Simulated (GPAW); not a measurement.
# Cost against accuracy in the optics of AlN

How far do the settings move the optical read-outs of AlN?

Calculated with GPAW 26.7.0; DFT, LDA, plane-wave PAW (GPAW data sets), scalar-relativistic, RPA, optical limit.

### Step 1. The starting structure

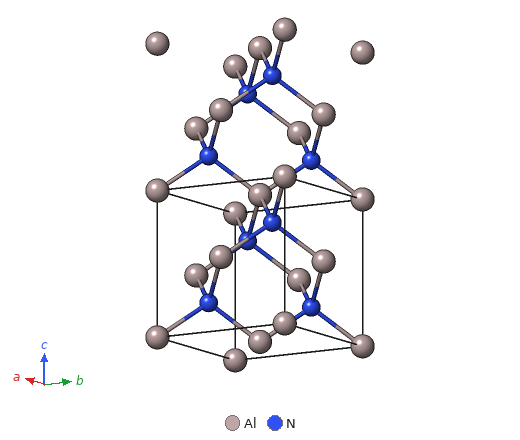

Start, viewed from a free direction; aluminium light grey, nitrogen blue. 1×1×2 cells are drawn. This picture shows the conventional cell, with its axes. Bonds to atoms that aren't drawn are left out. Some periodic images of atoms are drawn too.

Structure file:

```cif
data_structure
_symmetry_space_group_name_H-M 'F-43m'
_symmetry_Int_Tables_number 216
_cell_length_a 4.3680
_cell_length_b 4.3680
_cell_length_c 4.3680
_cell_angle_alpha 90.000
_cell_angle_beta 90.000
_cell_angle_gamma 90.000
_cell_volume 83.34
loop_
_atom_site_label
_atom_site_type_symbol
_atom_site_symmetry_multiplicity
_atom_site_Wyckoff_symbol
_atom_site_fract_x
_atom_site_fract_y
_atom_site_fract_z
_atom_site_occupancy
Al1 Al 4 a 0.00000 0.00000 0.00000 1
N1 N 4 d 0.25000 0.25000 0.75000 1
```

### Step 2. Ground state

First the ground state: is it a metal or has it a gap?

This step: DFT, LDA, plane-wave PAW (GPAW data sets), scalar-relativistic, ground state (GPAW 26.7.0).

File gs.py:

```python
from ase import Atoms
from ase.dft.bandgap import bandgap
from gpaw import GPAW, PW, FermiDirac

atoms = Atoms(['Al', 'N'],
              cell=[[0.000000000000, 2.183993559600, 2.183993559600],
                    [2.183993559600, 0.000000000000, 2.183993559600],
                    [2.183993559600, 2.183993559600, 0.000000000000]],
              scaled_positions=[[0.000000000000, 0.000000000000, 0.000000000000],
                                [0.250000000000, 0.250000000000, 0.250000000000]],
              pbc=[True, True, True])
atoms.calc = GPAW(mode=PW(500), xc='LDA', kpts={'size': (9, 9, 9), 'gamma': True},
                  occupations=FermiDirac(0.05), maxiter=150, txt='gs.txt')
print('energy (eV)', atoms.get_potential_energy())
print('Fermi level (eV)', atoms.calc.get_fermi_level())
print('valence electrons', atoms.calc.get_number_of_electrons())
print('gap (eV)', bandgap(atoms.calc, output=None)[0])
print('direct gap (eV)', bandgap(atoms.calc, direct=True, output=None)[0])
atoms.calc.write('gs.gpw')
```

Command:

```sh
OMP_NUM_THREADS=1 python gs.py
```

Numbers of over 12 decimals in the logs are rounded to 6 here.

The log of the run:

```text
__  _  _
 | _ |_)|_||  |
 |__||  | ||/\| - 26.7.0

Versions:
  Python: 3.12.14
  ASE:    3.29.0
  Numpy:  2.5.5
  Scipy:  1.18.1
  Libxc:  7.0.0

Input parameters:
  mode=PW(ecut=500.0),
  kpts=MonkhorstPack(size=(9, 9, 9), gamma=True),
  maxiter=150,
  occupations=Occupations(name='fermi-dirac', width=0.05, fixmagmom=False),
  xc=XC(name='LDA')

Diagonalizing LCAO Hamiltonian
Converting LCAO to pw mode

           N
[...]
|          6 |        18.055 |     0.000 |
|          7 |        18.055 |     0.000 |

Gap: 3.392 eV
Transition (v -> c):
  (s=0, k=0, n=3, [0.00, 0.00, 0.00]) -> (s=0, k=30, n=4, [0.44, 0.44, 0.00])
Direct/indirect transitions are different
Direct gap: 4.173 eV
Transition at: (s=0, k=0, n=3, [0.00, 0.00, 0.00])

--- standard output ---
energy (eV) -15.749940
Fermi level (eV) 6.728586
valence electrons 8.0
gap (eV) 3.391886
direct gap (eV) 4.173131
[key lines of the parts left out:]
Converged in 8 steps
Free energy:     -15.749940
dipole moment: (-8.682594, -8.682594, -8.682594)  # |e|*Ang
```

The job ended after 3.5 s (1 thread of Arm Neoverse V1, shared host; peak memory 0.12 GiB).

Read-outs, printed or worked out from the files:

```
energy                 : -15.75 eV
Fermi energy           : 6.729 eV
gap on the k-mesh      : 3.392 eV
direct gap on the mesh : 4.173 eV
electrons              : 8
```

There is a gap, 3.39 eV on this mesh (points off the mesh can give less), so no carriers' term is needed.

### Step 3. Bands for the response

At the fixed density, many empty bands are solved on the mesh of the response, since the spectrum sums over them.

This step: DFT, LDA, plane-wave PAW (GPAW data sets), scalar-relativistic, bands at fixed density (GPAW 26.7.0).

File nscf.py:

```python
from ase.dft.bandgap import bandgap
from gpaw import GPAW, FermiDirac

calc = GPAW('gs.gpw').fixed_density(kpts={'size': (14, 14, 14), 'gamma': True}, nbands=28, convergence={'bands': 22},
                                    occupations=FermiDirac(0.001), txt='nscf.txt')
print('gap (eV)', bandgap(calc, output=None)[0])
print('direct gap (eV)', bandgap(calc, direct=True, output=None)[0])
print('top band over the Fermi level (eV)', min(calc.get_eigenvalues(kpt=k)[21] for k in range(len(calc.get_ibz_k_points()))) - calc.get_fermi_level())
calc.write('full.gpw', mode='all')
```

Command:

```sh
OMP_NUM_THREADS=1 python nscf.py
```

The log of the run:

```text
Diagonalizing LCAO Hamiltonian
Converting LCAO to pw mode
convergence criteria:
- Maximum integral of absolute [eigenst]ate change: 4e-08 eV^2 / valence electron
maximum number of iterations: 150

SCF iterations
|iter     |      energy | eigst |  dens |
|iter:   1||             | +3.37 |       |
|iter:   2||             | +1.66 |       |
|iter:   3||             | -0.74 |       |
|iter:   4||             | -2.41 |       |
|iter:   5||             | -4.34 |       |
|iter:   6||             | -5.84 |       |
|iter:   7||             | -6.95 |       |
|iter:   8||             | -8.01c|       |
SCF steps: 8
  __  _  _
 | _ |_)|_||  |
 |__||  | ||/\| - 26.7.0

Versions:
  Python: 3.12.14
  ASE:    3.29.0
  Numpy:  2.5.5
  Scipy:  1.18.1
  Libxc:  7.0.0

Input parameters:
  mode=PW(ecut=500.0),
  convergence={'bands': 22},
  gpts=array([16, 16, 16]),
  kpts=MonkhorstPack(size=(14, 14, 14), gamma=True),
  maxiter=150,
  nbands=28,
  occupations=Occupations(name='fermi-dirac', width=0.001, fixmagmom=False),
  parallel={},
  xc=XC(name='LDA')

--- standard output ---
gap (eV) 3.207136
direct gap (eV) 4.173131
top band over the Fermi level (eV) 40.737726
```

Run time: 19 s. Hardware: 1 thread; peak memory 0.16 GiB.

This step gave:

```
gap on the k-mesh : 3.207 eV
```

### Step 4. Dielectric function, RPA

Transitions between filled and empty bands, summed over the zone, give the optical response, so mesh, band count and broadening shape it.

The induced potential is part of this response.

This step: DFT, LDA, plane-wave PAW (GPAW data sets), scalar-relativistic, RPA, optical limit (GPAW 26.7.0).

File df.py:

```python
from gpaw.response.df import DielectricFunction

df = DielectricFunction('full.gpw', frequencies={'type': 'nonlinear', 'domega0': 0.03, 'omega2': 8},
                        ecut=50,
                        eta=0.15,
                        nbands=22,
                        txt='df.txt')
for direction in ['x']:
    df.get_dielectric_function(xc='RPA', direction=direction, filename=f'df_{direction}.csv')
```

Command:

```sh
OMP_NUM_THREADS=1 python df.py
```

The log of the run:

```text
Using integrator: PointIntegrator
NonLinearFrequencyDescriptor(from 0.000 to 62.602 eV, 493 points)
Nonperiodic BCs:  [False False False]
Using integrator: PointIntegrator
NonLinearFrequencyDescriptor(from 0.000 to 62.602 eV, 493 points)
Nonperiodic BCs:  [False False False]

Calculating chi0 body with:
    Ground state adapter containing:
    Number of spins: 1
    Number of kpoints: 2744
    Number of irreducible kpoints: 104
    Number of completely occupied states: 4
    Number of partially occupied states: 4

    Linear response parametrization:
    q_c: [0.0, 0.0, 0.0]
[...]
Calculating chi0 optical extensions with:
    Ground state adapter containing:
    Number of spins: 1
    Number of kpoints: 2744
    Number of irreducible kpoints: 104
    Number of completely occupied states: 4
    Number of partially occupied states: 4

    Linear response parametrization:
    Number of frequency points: 493
    Planewave cutoff: 50.0
    Number of bands: 22
    Number of planewaves: 15
    Broadening (eta): 0.15
Integrating chi0 head and wings.

Symmetries of q_c:
    Direct symmetries (Uq -> q): 24
    Indirect symmetries (TUq -> q): 24
In total 48 allowed symmetries.

104 groups of equivalent kpoints. 96.209913% reduction.

Integral kind: spectral function wings
```

Elapsed: 3.6 s, on 1 thread; peak memory 0.2 GiB.

Numbers from this step:

```
electronic dielectric constant ε∞, mean over x, y and z (by symmetry where fewer were run) : 4.483
main peak of Im epsilon, first axis                                                        : 7.275 eV
```

The Im ε, E ∥ x has structure finer than the step of the table below, so its rows give means over 1 eV, whole bins alone (the curve runs from 0 to 14.0 eV). Peaks (eV: height): 7.3: 7.61, 10.9: 4.79, 12.5: 4.78.

Values under the direct gap are tails of Lorentzian lines. Im ε, E ∥ x against photon energy; means over each step:

```tsv
photon energy (eV)	Im ε, E ∥ x
1	0.0171
2	0.0398
3	0.0825
4	0.316
5	1.71
6	3.99
7	6.44
8	6.24
9	3.18
10	4.21
11	4.32
12	4.19
13	4.24
```

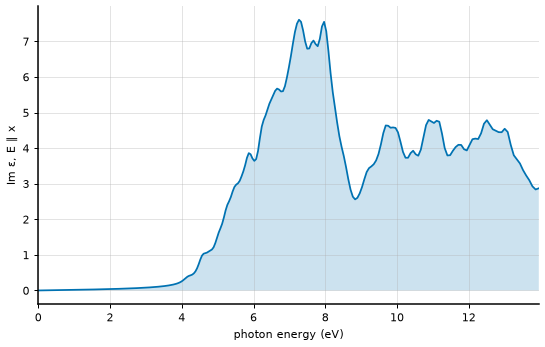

Im ε, E ∥ x, plotted against photon energy.

### Step 5. Scissors of 0.4 eV

The gap is opened by hand; the transitions move up and the static response falls.

df.py: that of step 4 with these lines changed.

```diff
@@ -6,2 +6,3 @@
                         nbands=22,
+                        eshift=0.4,
                         txt='df.txt')
```

Command:

```sh
OMP_NUM_THREADS=1 python df.py
```

The log of the run:

```text
Using integrator: PointIntegrator
NonLinearFrequencyDescriptor(from 0.000 to 62.602 eV, 493 points)
Nonperiodic BCs:  [False False False]
Using integrator: PointIntegrator
NonLinearFrequencyDescriptor(from 0.000 to 62.602 eV, 493 points)
Nonperiodic BCs:  [False False False]

Calculating chi0 body with:
    Ground state adapter containing:
    Number of spins: 1
    Number of kpoints: 2744
    Number of irreducible kpoints: 104
    Number of completely occupied states: 4
    Number of partially occupied states: 4

    Linear response parametrization:
    q_c: [0.0, 0.0, 0.0]
[...]
Calculating chi0 optical extensions with:
    Ground state adapter containing:
    Number of spins: 1
    Number of kpoints: 2744
    Number of irreducible kpoints: 104
    Number of completely occupied states: 4
    Number of partially occupied states: 4

    Linear response parametrization:
    Number of frequency points: 493
    Planewave cutoff: 50.0
    Number of bands: 22
    Number of planewaves: 15
    Broadening (eta): 0.15
Integrating chi0 head and wings.

Symmetries of q_c:
    Direct symmetries (Uq -> q): 24
    Indirect symmetries (TUq -> q): 24
In total 48 allowed symmetries.

104 groups of equivalent kpoints. 96.209913% reduction.

Integral kind: spectral function wings
```

The job ended after 3.6 s (1 thread; peak memory 0.2 GiB).

Numbers from this step:

```
electronic dielectric constant ε∞, mean over x, y and z (by symmetry where fewer were run) : 4.331
main peak of Im epsilon, first axis                                                        : 7.674 eV
```

The Im ε has structure finer than the step of the table below, so its rows give means over 1 eV, whole bins alone (the curve runs from 0 to 14.0 eV). Peaks (eV: height): base run 7.3: 7.61, 10.9: 4.79, 12.5: 4.78; scissors of 0.4 eV 7.7: 7.61, 11.6: 4.78, 12.9: 4.78.

The runs together. The Im ε by photon energy; means over each step:

```tsv
photon energy (eV)	base run	scissors of 0.4 eV
1	0.0171	0.0144
2	0.0398	0.0327
3	0.0825	0.0633
4	0.316	0.158
5	1.71	0.934
6	3.99	3.07
7	6.44	5.42
8	6.24	7.16
9	3.18	3.78
10	4.21	4.08
11	4.32	4.18
12	4.19	4.11
13	4.24	4.49
```

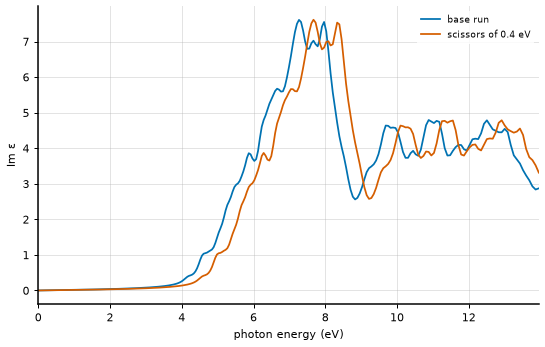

Im ε against photon energy.

ε∞ goes from 4.48 to 4.33 and the main peak goes from 7.27 to 7.67 eV, at about the same cost with the bands' step included (this step alone took 3.6 s, against 3.6 s).

### Step 6. Scissors of 0.8 eV

df.py: that of step 5 with these lines changed.

```diff
@@ -6,3 +6,3 @@
                         nbands=22,
-                        eshift=0.4,
+                        eshift=0.8,
                         txt='df.txt')
```

Command:

```sh
OMP_NUM_THREADS=1 python df.py
```

The log of the run:

```text
Using integrator: PointIntegrator
NonLinearFrequencyDescriptor(from 0.000 to 62.602 eV, 493 points)
Nonperiodic BCs:  [False False False]
Using integrator: PointIntegrator
NonLinearFrequencyDescriptor(from 0.000 to 62.602 eV, 493 points)
Nonperiodic BCs:  [False False False]

Calculating chi0 body with:
    Ground state adapter containing:
    Number of spins: 1
    Number of kpoints: 2744
    Number of irreducible kpoints: 104
    Number of completely occupied states: 4
    Number of partially occupied states: 4

    Linear response parametrization:
    q_c: [0.0, 0.0, 0.0]
[...]
Calculating chi0 optical extensions with:
    Ground state adapter containing:
    Number of spins: 1
    Number of kpoints: 2744
    Number of irreducible kpoints: 104
    Number of completely occupied states: 4
    Number of partially occupied states: 4

    Linear response parametrization:
    Number of frequency points: 493
    Planewave cutoff: 50.0
    Number of bands: 22
    Number of planewaves: 15
    Broadening (eta): 0.15
Integrating chi0 head and wings.

Symmetries of q_c:
    Direct symmetries (Uq -> q): 24
    Indirect symmetries (TUq -> q): 24
In total 48 allowed symmetries.

104 groups of equivalent kpoints. 96.209913% reduction.

Integral kind: spectral function wings
```

The job ended after 3.6 s (1 thread; peak memory 0.2 GiB).

Numbers from this step:

| Quantity | Value |
| --- | --- |
| electronic dielectric constant ε∞, mean over x, y and z (by symmetry where fewer were run) | 4.193 |
| main peak of Im epsilon, first axis | 8.072 eV |

The Im ε has structure finer than the step of the table below, so its rows give means over 1 eV, whole bins alone (the curve runs from 0 to 14.0 eV). Peaks (eV: height): base run 7.3: 7.61, 10.9: 4.79, 12.5: 4.78; scissors of 0.8 eV 8.1: 7.60, 11.7: 4.79, 13.3: 4.76.

The runs together. Im ε against photon energy; means over each step:

```tsv
photon energy (eV)	base run	scissors of 0.8 eV
1	0.0171	0.0123
2	0.0398	0.0274
3	0.0825	0.0507
4	0.316	0.102
5	1.71	0.490
6	3.99	2.13
7	6.44	4.49
8	6.24	6.71
9	3.18	5.53
10	4.21	3.38
11	4.32	4.14
12	4.19	4.35
13	4.24	4.33
```

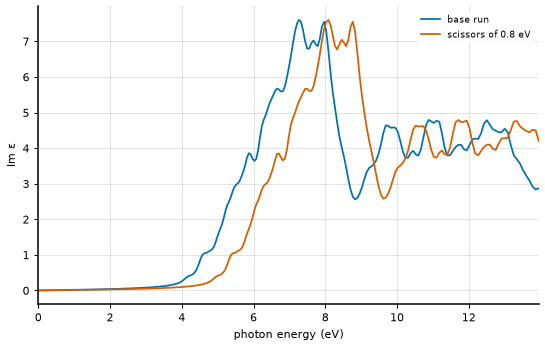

Im ε, plotted against photon energy.

ε∞ goes from 4.48 to 4.19 and the main peak goes from 7.27 to 8.07 eV, at about the same cost with the bands' step included (this step alone took 3.6 s, against 3.6 s).

### Step 7. Scissors of 1.2 eV

A scissors shift moves all empty bands up rigidly, as a cheap stand-in for the quasiparticle correction.

df.py: that of step 6 with these lines changed.

```diff
@@ -6,3 +6,3 @@
                         nbands=22,
-                        eshift=0.8,
+                        eshift=1.2,
                         txt='df.txt')
```

Command:

```sh
OMP_NUM_THREADS=1 python df.py
```

The log of the run:

```text
Using integrator: PointIntegrator
NonLinearFrequencyDescriptor(from 0.000 to 62.602 eV, 493 points)
Nonperiodic BCs:  [False False False]
Using integrator: PointIntegrator
NonLinearFrequencyDescriptor(from 0.000 to 62.602 eV, 493 points)
Nonperiodic BCs:  [False False False]

Calculating chi0 body with:
    Ground state adapter containing:
    Number of spins: 1
    Number of kpoints: 2744
    Number of irreducible kpoints: 104
    Number of completely occupied states: 4
    Number of partially occupied states: 4

    Linear response parametrization:
    q_c: [0.0, 0.0, 0.0]
[...]
Calculating chi0 optical extensions with:
    Ground state adapter containing:
    Number of spins: 1
    Number of kpoints: 2744
    Number of irreducible kpoints: 104
    Number of completely occupied states: 4
    Number of partially occupied states: 4

    Linear response parametrization:
    Number of frequency points: 493
    Planewave cutoff: 50.0
    Number of bands: 22
    Number of planewaves: 15
    Broadening (eta): 0.15
Integrating chi0 head and wings.

Symmetries of q_c:
    Direct symmetries (Uq -> q): 24
    Indirect symmetries (TUq -> q): 24
In total 48 allowed symmetries.

104 groups of equivalent kpoints. 96.209913% reduction.

Integral kind: spectral function wings
```

It took 3.6 s on 1 thread; peak memory 0.2 GiB.

This step gave:

- electronic dielectric constant ε∞, mean over x, y and z (by symmetry where fewer were run): 4.067
- main peak of Im epsilon, first axis: 8.476 eV

The Im ε has structure finer than the step of the table below, so its rows give means over 1 eV, whole bins alone (the curve runs from 0 to 14.0 eV). Peaks (eV: height): base run 7.3: 7.61, 10.9: 4.79, 12.5: 4.78; scissors of 1.2 eV 8.5: 7.61, 12.1: 4.79, 13.7: 4.79.

The runs together. Table of Im ε by photon energy; means over each step:

```tsv
photon energy (eV)	base run	scissors of 1.2 eV
1	0.0171	0.0106
2	0.0398	0.0232
3	0.0825	0.0416
4	0.316	0.0761
5	1.71	0.223
6	3.99	1.28
7	6.44	3.52
8	6.24	6.03
9	3.18	6.82
10	4.21	3.33
11	4.32	4.19
12	4.19	4.32
13	4.24	4.06
```

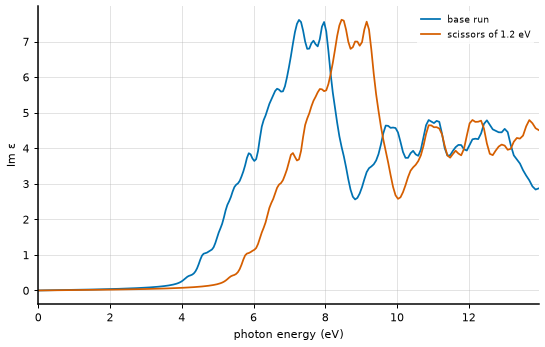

Im ε against photon energy.

ε∞ goes from 4.48 to 4.07 and the main peak goes from 7.27 to 8.48 eV, at about the same cost with the bands' step included (this step alone took 3.6 s, against 3.6 s).

[end of part 1 of 2]

[Machine, clock and banner lines and Python warnings are left out of the logs.]

[Logs are printed without paths, hosts, clocks, repeated set-up lines and the standing remarks that a program may print on its own settings, such as how far it seeks lower states.]

[Hosts, paths, dates, database ids (printed as entryN), source tags and the programs' standing remarks are cut or masked in the printed files.]
